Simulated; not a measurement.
# How many bands does the GW gap of Ge3N4 (P6_3/m) need?

How do accuracy and time trade against each other in G0W0 on Ge3N4 (P6_3/m)?

Calculated with an electronic-structure code; G0W0 on PBE, plane waves, PAW.

## 1. The structure

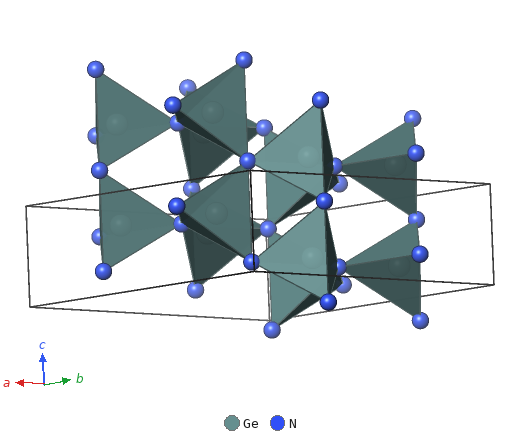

The cell as given, from a free direction (germanium teal, nitrogen blue). 1×1×2 cells are drawn. Some periodic images of atoms are drawn too.

Structure file:

```
Ge N
1.0
     8.05093    0.00000    0.00000
    -4.02547    6.97231    0.00000
     0.00000    0.00000    3.08352
Ge N
6 8
Direct
  0.82915 0.23548 0.75000
  0.59366 0.82915 0.25000
  0.23548 0.40634 0.25000
  0.76452 0.59366 0.75000
  0.40634 0.17085 0.75000
  0.17085 0.76452 0.25000
  0.66667 0.33333 0.75000
  0.33333 0.66667 0.25000
  0.66963 0.97272 0.75000
  0.69691 0.66963 0.25000
  0.97272 0.30309 0.25000
  0.02728 0.69691 0.75000
  0.33037 0.02728 0.25000
  0.30309 0.33037 0.75000
```

The cell and positions are those that the Materials Project relaxed with its own functionals (PBE, PBE+U or r2SCAN), kept fixed. The default PAW set here is soft_2. Its files were made with PBE.

## 2. 130 empty bands, screening to 48 eV

Now the one-shot GW correction: screening in the RPA, then the self-energy of the levels asked for.

input.yaml reads:

```yaml
crystal:
  lattice:
    - [8.0509314886, 0.0, 0.0]
    - [-4.0254657443, 6.9723111933, 0.0]
    - [0.0, 0.0, 3.08352139]
  atoms:
    - { symbol: Ge, position: [0.8291483, 0.2354845, 0.75] }
    - { symbol: Ge, position: [0.5936638, 0.8291483, 0.25] }
    - { symbol: Ge, position: [0.2354845, 0.4063362, 0.25] }
    - { symbol: Ge, position: [0.7645155, 0.5936638, 0.75] }
    - { symbol: Ge, position: [0.4063362, 0.1708517, 0.75] }
    - { symbol: Ge, position: [0.1708517, 0.7645155, 0.25] }
    - { symbol: "N", position: [0.66666667, 0.33333333, 0.75] }
    - { symbol: "N", position: [0.33333333, 0.66666667, 0.25] }
    - { symbol: "N", position: [0.6696316, 0.97271698, 0.75] }
    - { symbol: "N", position: [0.69691462, 0.6696316, 0.25] }
    - { symbol: "N", position: [0.97271698, 0.30308538, 0.25] }
    - { symbol: "N", position: [0.02728302, 0.69691462, 0.75] }
    - { symbol: "N", position: [0.3303684, 0.02728302, 0.25] }
    - { symbol: "N", position: [0.30308538, 0.3303684, 0.75] }
kpoints:
  mp_grid: { grid: [3, 3, 4] }
hamiltonian:
  xc: pbe
scf:
  occupations: { method: fixed }
gw:
  n_empty_bands: 130
  ecut_chi: 48
  qp_bands: [v4, c4]
  qp_kpoints: band_edges
  screening: { model: contour_deformation }
```

Launch:

```bash
dft run input.yaml --threads 2 --pin off --max-ram 92160MiB --backend cuda --events-out ev --progress --plain --runs-dir out --devices 1 --max-vram 13GiB  # rebuilt from the run's record
```

Numbers of over 12 decimals in the logs are rounded to 6 here.

The log of the run:

```text
GPUs: using 1 of 1 available (devices: 1).
Engine: dft, x86_64-unknown-linux-gnu
Pseudopotentials: kind: paw
Pseudopotential: Ge, paw, valence charge 14, recommended cutoff 420 eV (normal), Ge.paw
Pseudopotential: N, paw, valence charge 5, recommended cutoff 420 eV (normal), N.paw
Functional definition: PBE
  parameter kappa = 0.804
  parameter beta = 0.066725
  exchange = pbe_x(kappa = kappa, mu = beta*pi^2/3)
  correlation = pbe_c(beta = beta)
device memory: the entry about to start is reckoned to put 2.8 GiB on a device that reports 72.5 GiB free (of which the cap on the GPU budget leaves the run 13.0 GiB)
GPU FFT provider: cuFFT
GPU libraries: cuBLAS 13.8.2, cuFFT 12.4.0, cuSOLVER 12.3.4
Crystal: 14 atoms, lattice volume = 173.089 Å³
Basis set: ecut = 420 eV, 3377 PW (Γ)
Bands: 76, of which v1, the nominal top of the filled ones, is band 62 counted from 1 (61 counted from 0)
Symmetry: 12 space group operations
Space group: P63/m (ITA 176), of the structure as read, at distance tolerance 5.6e-5 Å
k-points: 9 of 36
Non-local potential: Ge, projectors of the file, l = 0: 2, l = 1: 2, l = 2: 3, l = 3: 1
Non-local potential: N, projectors of the file, l = 0: 2, l = 1: 2, l = 2: 1
PAW form: soft (Blöchl's): semilocal exchange-correlation on the pseudo side does not see the compensation charge
PAW one-centre angular grid: Ge, 590 points (default); XC on 64 Gauss nodes
PAW one-centre angular grid: N, 110 points (default); XC on 64 Gauss nodes
Initial density: superposition of atomic densities (neutral atoms: chi_scale 0, normalization atom), corrected by the library's trained network
Initial wavefunctions: pseudopotential atomic-orbital guess
GPU buffer pool allocated for 69984 grid points (all kernels)
GPU transforms: local potential and band sums: pruned to the plane-wave sphere, on 54×54×24
Functional: x = pbe(κ = 0.804, μ = 0.219515), c = pbe(β = 0.066725)
SCF iter   1: F=—  HF=-28841.838718 eV  |F-HF|=—  |Δ(HF+E_count)|=         —  Δρ=2.52e-3  dr2=1.18e-2  ethr=1.77e-3  ⟨swp⟩=5.0  Hψ=2261  notcnv=0  defer=99
preconditioner: auto → Resta (q_TF=auto, 2.581 Å⁻¹)  ε∞=3.1  [insulator: Δε(μ)=2.202 eV  Ē_g=21.468 eV  n_scr=56 (ndim 8)  ℏωp=31.4 eV  f_vac=0.076  ε∞_Penn≈3.1]
SCF iter   2: F=—  HF=-28841.831487 eV  |F-HF|=—  |Δ(HF+E_count)|=   7.23e-3  Δρ=1.13e-3  dr2=2.03e-3  ethr=9.54e-6  ⟨swp⟩=2.0  Hψ=1373  notcnv=0  defer=103
SCF iter   3: F=—  HF=-28841.831841 eV  |F-HF|=—  |Δ(HF+E_count)|=   3.54e-4  Δρ=4.36e-4  dr2=3.83e-4  ethr=1.63e-6  ⟨swp⟩=2.0  Hψ=1186  notcnv=0  defer=103
SCF iter   4: F=—  HF=-28841.831898 eV  |F-HF|=—  |Δ(HF+E_count)|=   5.68e-5  Δρ=1.46e-4  dr2=6.39e-5  ethr=3.09e-7  ⟨swp⟩=2.0  Hψ=1158  notcnv=0  defer=95
SCF iter   5: F=—  HF=-28841.831914 eV  |F-HF|=—  |Δ(HF+E_count)|=   1.59e-5  Δρ=7.01e-5  dr2=1.24e-5  ethr=5.16e-8  ⟨swp⟩=2.0  Hψ=847  notcnv=0  defer=80
SCF iter   6: F=—  HF=-28841.831921 eV  |F-HF|=—  |Δ(HF+E_count)|=   7.51e-6  Δρ=3.95e-5  dr2=3.37e-6  ethr=9.97e-9  ⟨swp⟩=2.0  Hψ=893  notcnv=0  defer=80
SCF iter   7: F=—  HF=-28841.831922 eV  |F-HF|=—  |Δ(HF+E_count)|=   8.32e-7  Δρ=1.30e-5  dr2=2.60e-7  ethr=2.72e-9  ⟨swp⟩=2.7  Hψ=1101  notcnv=0  defer=80
SCF iter   8: F=-28841.831923 eV  HF=-28841.831923 eV  |F-HF|=7.08e-8  |Δ(HF+E_count)|=   6.06e-7  Δρ=3.17e-6  dr2=1.90e-8  ethr=8.06e-11  ⟨swp⟩=10.2  Hψ=2469  notcnv=0
SCF 1 converged in 8 iterations: F = -28841.831923 eV  dr2 = 1.90e-8
  greatest PAW one-centre occupation: 0.999 electrons in one spin orbital (limit 2), on the Ge atom at site 5 (counted from 0), in its partial waves of l = 2
device memory: the entry about to start is reckoned to put 3.5 GiB (of the 3.6 GiB reckoned in all, the device holds 0.1 GiB already) on a device that reports 71.0 GiB free (of which the cap on the GPU budget leaves the run 13.0 GiB)
NSCF: frozen V_eff on 9 k-points
the band table was solved once the SCF had ended and its energy, with any forces and stress, was formed, with the checks that follow a solve (2562 applications of the Hamiltonian). They found nothing against the state; the energy, forces and stress were not computed again (output.eigenvalues in the input reference)
device memory: the entry about to start is reckoned to put 2.8 GiB on a device that reports 72.0 GiB free (of which the cap on the GPU budget leaves the run 13.0 GiB)
NSCF: frozen V_eff on 9 k-points
G₀W₀ screening: q 1/9
[... further progress lines ...]
device memory: the entry about to start is reckoned to put 1.2 GiB on a device that reports 54.5 GiB free (of which the cap on the GPU budget leaves the run 13.0 GiB)
NSCF: frozen V_eff on 1 k-points
device memory: the entry about to start is reckoned to put 1.2 GiB on a device that reports 54.5 GiB free (of which the cap on the GPU budget leaves the run 13.0 GiB)
NSCF: frozen V_eff on 1 k-points
SCF converged after 8 iterations
Free energy (F): -28841.831923 eV
Harris-Foulkes:  -28841.831923 eV  (|F-HF|=7.08e-8)
Internal energy: -28841.831923 eV  (E = F + TS)
E sigma→0 (E₀):  -28841.831923 eV
Fermi energy:    8.881377 eV
--- Per-component energies (eV) ---
  E_band       = -802.775673
  E_kinetic    = 1729.564233
  E_local      = -16756.130528  (includes V_loc(G=0)·N_el)
  E_nonlocal   = 2909.561939
  E_hartree    = 7196.564121
  E_xc         = -931.954493
  E_vxc        = -997.471052  (∫ρ·V_xc dr)
  E_paw        = -13169.250480  (= ΣΔE_a)
  E_vpaw       = -2081.423246  (= ΣTr[D̂ρ^β])
  E_aug_tail   = 0.002219  (compensation charges beyond the density's cutoff)
  E_ewald      = -9820.188934
  E_smearing   = -0.000000  (= −TS)
  E_closure    = 0.000000  (closes the sum)
  Σ components = -28841.831923   (vs F -28841.831923, Δ=0.00e0)
--- Band table (eV; the first three rows and the last of 9) ---
  k-point 0: bands = [... 58 lower, 8.0253, 8.4371, 8.6549, 8.8814, 11.0421, 12.3862, 12.3862, 12.5878, ... 10 higher]
  k-point 1: bands = [... 58 lower, 7.7475, 7.9019, 7.9019, 8.7319, 13.1145, 13.5378, 13.5378, 14.9111, ... 10 higher]
  k-point 2: bands = [... 58 lower, 7.6779, 7.6779, 7.6779, 7.6779, 13.2576, 13.2576, 13.2576, 13.2576, ... 10 higher]
  k-point 8: bands = [... 58 lower, 7.8569, 7.8569, 7.9245, 7.9245, 12.9077, 12.9077, 13.9287, 13.9287, ... 10 higher]
--- G₀W₀: contour deformation, 6 samples at zero and on the imaginary axis and 1 off it, 36 q-points, 130 empty bands' worth ---
  eigenvalues of the whole cell's RPA ε∞ on this k-mesh (on a slab, of 1 + 4πα/V) = 4.9853, 4.9853, 5.6491; static W/v taken at q = 0 is 0.185612
  bands read: the sum over 192 bands ends inside a degenerate multiplet in 1 slot, whose members it reads at an even weight; the widest, k=1: bands 192 to 193 (counted from 1) at 1/2 each
  gw.qp_kpoints: band_edges: 8 of 9 stored k-points solved, in 1 pass; an edge of the gap read off the rows below is read off those points alone
    valence top: of the k-points left out ik 7 came nearest to being solved in a further pass, in band 62 (counted from 1, as in the quasiparticle table): it holds the edge there only if its correction is more favourable than any solved in that band by at least 0.673 eV; those differ by 0.247 eV
    conduction bottom: of the k-points left out ik 7 came nearest to being solved in a further pass, in band 63 (counted from 1, as in the quasiparticle table): it holds the edge there only if its correction is more favourable than any solved in that band by at least 2.143 eV; those differ by 0.490 eV
    ik  band        ε_KS         Σx   Σc(E_QP)       V_xc       Z   E_QP_lin       E_QP  E_QP is
     0    59      8.0253   -22.3769     3.7335   -18.5388  0.7823     7.9205     7.9207  root
     0    60      8.4371   -21.9492     4.1143   -17.7010  0.7745     8.3030     8.3033  root
     0    61      8.6549   -22.3035     4.0832   -18.1167  0.7745     8.5510     8.5512  root
     0    62      8.8814   -22.5094     4.1824   -18.2448  0.7740     8.7991     8.7992  root
     0    63     11.0421   -12.8493    -3.5683   -17.6456  0.8169    12.2838    12.2702  root
     0    64     12.3862   -11.1136    -3.9110   -16.3547  0.8153    13.7354    13.7162  root
     0    65     12.3862   -11.1136    -3.9110   -16.3547  0.8153    13.7354    13.7162  root
     0    66     12.5878    -9.5351    -3.9646   -14.6742  0.8210    13.7772    13.7622  root
     1    59      7.7475   -21.8804     4.0053   -17.6315  0.7755     7.5031     7.5039  root
     1    60      7.9019   -21.8694     3.9922   -17.6725  0.7766     7.6966     7.6971  root
     1    61      7.9019   -21.8694     3.9922   -17.6725  0.7766     7.6966     7.6971  root
     1    62      8.7319   -22.0706     4.1274   -17.8554  0.7755     8.6441     8.6442  root
     1    63     13.1145   -12.9393    -3.8517   -18.3686  0.8039    14.7223    14.6921  root
     1    64     13.5378   -10.8123    -4.0515   -16.2738  0.8120    14.9717    14.9478  root
     1    65     13.5378   -10.8123    -4.0515   -16.2738  0.8120    14.9717    14.9478  root
     1    66     14.9111   -10.7711    -4.3930   -16.6986  0.8009    16.4811    16.4455  root
     2    59      7.6779   -21.5898     4.2378   -17.0232  0.7703     7.3476     7.3490  root
     2    60      7.6779   -21.5898     4.2378   -17.0232  0.7703     7.3476     7.3490  root
     2    61      7.6779   -21.5898     4.2378   -17.0232  0.7703     7.3476     7.3490  root
     2    62      7.6779   -21.5898     4.2378   -17.0232  0.7703     7.3476     7.3490  root
     2    63     13.2576    -9.4157    -3.8487   -14.3518  0.8214    14.3571    14.3449  root
     2    64     13.2576    -9.4157    -3.8487   -14.3518  0.8214    14.3571    14.3449  root
     2    65     13.2576    -9.4157    -3.8487   -14.3518  0.8214    14.3571    14.3449  root
     2    66     13.2576    -9.4157    -3.8487   -14.3518  0.8214    14.3571    14.3449  root
[...]
8    59      7.8569   -21.6593     4.1423   -17.2421  0.7737     7.5810     7.5820  root
     8    60      7.8569   -21.6593     4.1423   -17.2421  0.7737     7.5810     7.5820  root
     8    61      7.9245   -21.5879     4.1732   -17.1523  0.7720     7.6613     7.6622  root
     8    62      7.9245   -21.5879     4.1732   -17.1523  0.7720     7.6613     7.6622  root
     8    63     12.9077   -10.9436    -3.9055   -16.1671  0.8181    14.2444    14.2257  root
     8    64     12.9077   -10.9436    -3.9055   -16.1671  0.8181    14.2444    14.2257  root
     8    65     13.9287   -10.8353    -3.9274   -16.2002  0.8117    15.3915    15.3663  root
     8    66     13.9287   -10.8353    -3.9274   -16.2002  0.8117    15.3915    15.3663  root
```

Run time: 8.4 s. Hardware: 1 × NVIDIA H100 80GB HBM3 (shared by 6 runs) with 2 threads of AMD EPYC 7R13 (Zen 3), shared host; peak memory 1.2 GiB.

Reading the cycles: dr2 is the Hartree energy of the density residual (eV), the measure of convergence; HF is the Harris–Foulkes estimate of the energy, which meets the free energy F at convergence.

Numbers from this step:

- bands summed: 192
- RPA ε∞ on this mesh (eigenvalues): 4.985, 4.985, 5.649
- plane waves in the screening matrix: 129
- q-points in the mesh: 36
- G0W0 gap on the mesh: 3.471 eV
- k of the valence top: 0, 0, 0
- k of the conduction bottom: 0, 0, 0
- starting gap on the mesh: 2.161 eV
- Z at the valence top: 0.7740
- Z at the conduction bottom: 0.8169
- least direct G0W0 gap on the computed points: 3.471 eV

The gap on the mesh goes from 2.16 eV to 3.47 eV, a correction of +1.31 eV. Between the two edge states, bare exchange in place of the xc potential would open the gap by 9.06 eV, and correlation takes back 7.75 eV.

## 3. 369 empty bands, screening to 96 eV

Another rung: the empty bands reach about as high as the screening cutoff, so the two stay in balance.

input.yaml: that of step 2 with these lines changed.

```diff
@@ -27,4 +27,4 @@
 gw:
-  n_empty_bands: 130
-  ecut_chi: 48
+  n_empty_bands: 369
+  ecut_chi: 96
   qp_bands: [v4, c4]
```

The log of the run:

```text
GPUs: using 1 of 1 available (devices: 1).
[...]
GPU FFT provider: cuFFT
GPU libraries: cuBLAS 13.8.2, cuFFT 12.4.0, cuSOLVER 12.3.4
Crystal: 14 atoms, lattice volume = 173.089 Å³
Basis set: ecut = 420 eV, 3377 PW (Γ)
Bands: 76, of which v1, the nominal top of the filled ones, is band 62 counted from 1 (61 counted from 0)
Symmetry: 12 space group operations
[...]
k-points: 9 of 36
[...]
GPU buffer pool allocated for 69984 grid points (all kernels)
[...]
SCF iter   1: F=—  HF=-28841.838718 eV  |F-HF|=—  |Δ(HF+E_count)|=         —  Δρ=2.52e-3  dr2=1.18e-2  ethr=1.77e-3  ⟨swp⟩=5.0  Hψ=2261  notcnv=0  defer=99
[...]
SCF iter   8: F=-28841.831923 eV  HF=-28841.831923 eV  |F-HF|=7.08e-8  |Δ(HF+E_count)|=   6.06e-7  Δρ=3.17e-6  dr2=1.90e-8  ethr=8.06e-11  ⟨swp⟩=10.2  Hψ=2469  notcnv=0
SCF 1 converged in 8 iterations: F = -28841.831923 eV  dr2 = 1.90e-8
[...]
NSCF: frozen V_eff on 9 k-points
[...]
G₀W₀ screening: q 1/9
[... further progress lines ...]
[...]
SCF converged after 8 iterations
Free energy (F): -28841.831923 eV
[...]
Internal energy: -28841.831923 eV  (E = F + TS)
E sigma→0 (E₀):  -28841.831923 eV
Fermi energy:    8.881377 eV
[...]
--- Band table (eV; the first three rows and the last of 9) ---
  k-point 0: bands = [... 58 lower, 8.0253, 8.4371, 8.6549, 8.8814, 11.0421, 12.3862, 12.3862, 12.5878, ... 10 higher]
  k-point 1: bands = [... 58 lower, 7.7475, 7.9019, 7.9019, 8.7319, 13.1145, 13.5378, 13.5378, 14.9111, ... 10 higher]
  k-point 2: bands = [... 58 lower, 7.6779, 7.6779, 7.6779, 7.6779, 13.2576, 13.2576, 13.2576, 13.2576, ... 10 higher]
  k-point 8: bands = [... 58 lower, 7.8569, 7.8569, 7.9245, 7.9245, 12.9077, 12.9077, 13.9287, 13.9287, ... 10 higher]
[...]
0    59      8.0253   -22.3769     3.3410   -18.5388  0.7756     7.5254     7.5282  root
     0    60      8.4371   -21.9492     3.7354   -17.7010  0.7672     7.9212     7.9244  root
     0    61      8.6549   -22.3035     3.6959   -18.1167  0.7679     8.1610     8.1639  root
     0    62      8.8814   -22.5094     3.7904   -18.2448  0.7670     8.4045     8.4072  root
     0    63     11.0421   -12.8493    -3.7889   -17.6456  0.8080    12.0576    12.0496  root
     0    64     12.3862   -11.1136    -4.2509   -16.3547  0.8095    13.3859    13.3763  root
     0    65     12.3862   -11.1136    -4.2509   -16.3547  0.8095    13.3859    13.3763  root
     0    66     12.5878    -9.5351    -4.3201   -14.6742  0.8177    13.4134    13.4068  root
[...]
8    63     12.9077   -10.9436    -4.2734   -16.1671  0.8132    13.8664    13.8578  root
     8    64     12.9077   -10.9436    -4.2734   -16.1671  0.8132    13.8664    13.8578  root
     8    65     13.9287   -10.8353    -4.3445   -16.2002  0.8068    14.9606    14.9492  root
     8    66     13.9287   -10.8353    -4.3445   -16.2002  0.8068    14.9606    14.9492  root
```

It took 18 s on 1 × NVIDIA H100 80GB HBM3 (shared by 6 runs) with 2 threads; peak memory 1.5 GiB.

This step gave:

```yaml
bands_summed: 431
rpa_eps_infinity_on_this_mesh_eigenvalues: 4.889, 4.889, 5.521
plane_waves_in_the_screening_matrix: 377
q_points_in_the_mesh: 36
g0w0_gap_on_the_mesh: 3.642 eV
k_of_the_valence_top: 0, 0, 0
k_of_the_conduction_bottom: 0, 0, 0
starting_gap_on_the_mesh: 2.161 eV
z_at_the_valence_top: 0.7670
z_at_the_conduction_bottom: 0.8080
least_direct_g0w0_gap_on_the_computed_points: 3.642 eV
```

Against the run with 3×3×4 mesh, 130 empty bands, screening to 48 eV, the gap moves by +0.17 eV.

## 4. 795 empty bands, screening to 160 eV

input.yaml: that of step 3 with these lines changed.

```diff
@@ -27,4 +27,4 @@
 gw:
-  n_empty_bands: 369
-  ecut_chi: 96
+  n_empty_bands: 795
+  ecut_chi: 160.0
   qp_bands: [v4, c4]
```

The log of the run:

```text
GPUs: using 1 of 1 available (devices: 1).
[...]
GPU FFT provider: cuFFT
GPU libraries: cuBLAS 13.8.2, cuFFT 12.4.0, cuSOLVER 12.3.4
Crystal: 14 atoms, lattice volume = 173.089 Å³
Basis set: ecut = 420 eV, 3377 PW (Γ)
Bands: 76, of which v1, the nominal top of the filled ones, is band 62 counted from 1 (61 counted from 0)
Symmetry: 12 space group operations
[...]
k-points: 9 of 36
[...]
0    66     12.5878    -9.5351    -4.5236   -14.6742  0.8170    13.2068    13.2032  root
[...]
8    63     12.9077   -10.9436    -4.5223   -16.1671  0.8116    13.6133    13.6088  root
     8    64     12.9077   -10.9436    -4.5223   -16.1671  0.8116    13.6133    13.6088  root
     8    65     13.9287   -10.8353    -4.6029   -16.2002  0.8052    14.6968    14.6908  root
     8    66     13.9287   -10.8353    -4.6029   -16.2002  0.8052    14.6968    14.6908  root
[key lines of the parts left out:]
SCF converged after 8 iterations
Free energy (F): -28841.831923 eV
Fermi energy:    8.881377 eV
```

Wall time 39 s (1 × NVIDIA H100 80GB HBM3 (shared by 6 runs) with 2 threads); peak memory 2.4 GiB; 58 s of CPU time.

Numbers from this step:

* bands summed: 857
* RPA ε∞ on this mesh (eigenvalues): 4.874, 4.874, 5.496
* plane waves in the screening matrix: 793
* G0W0 gap on the mesh: 3.639 eV
* k of the valence top: 0, 0, 0
* k of the conduction bottom: 0, 0, 0
* starting gap on the mesh: 2.161 eV
* least direct G0W0 gap on the computed points: 3.639 eV

Against the run with 3×3×4 mesh, 369 empty bands, screening to 96 eV, the gap moves by −0.004 eV.

(Continued in part 2 of 2.)

[Paths, hosts, dates, memory and timing lines, banners, echoed tables and standing remarks are left out of the program output.]

[Logs are printed without paths, hosts, clocks, repeated set-up lines and the standing remarks that a program may print on its own settings, such as how far it seeks lower states.]

[Runs of the session that timed out or met a known fault of the program may be left out.]

[Cells called generated may have been cut or substituted from an entry of the Crystallography Open Database or the Materials Project.]

[Hosts, paths, dates, database ids (printed as entryN), source tags and the programs' standing remarks are cut or masked in the printed files.]
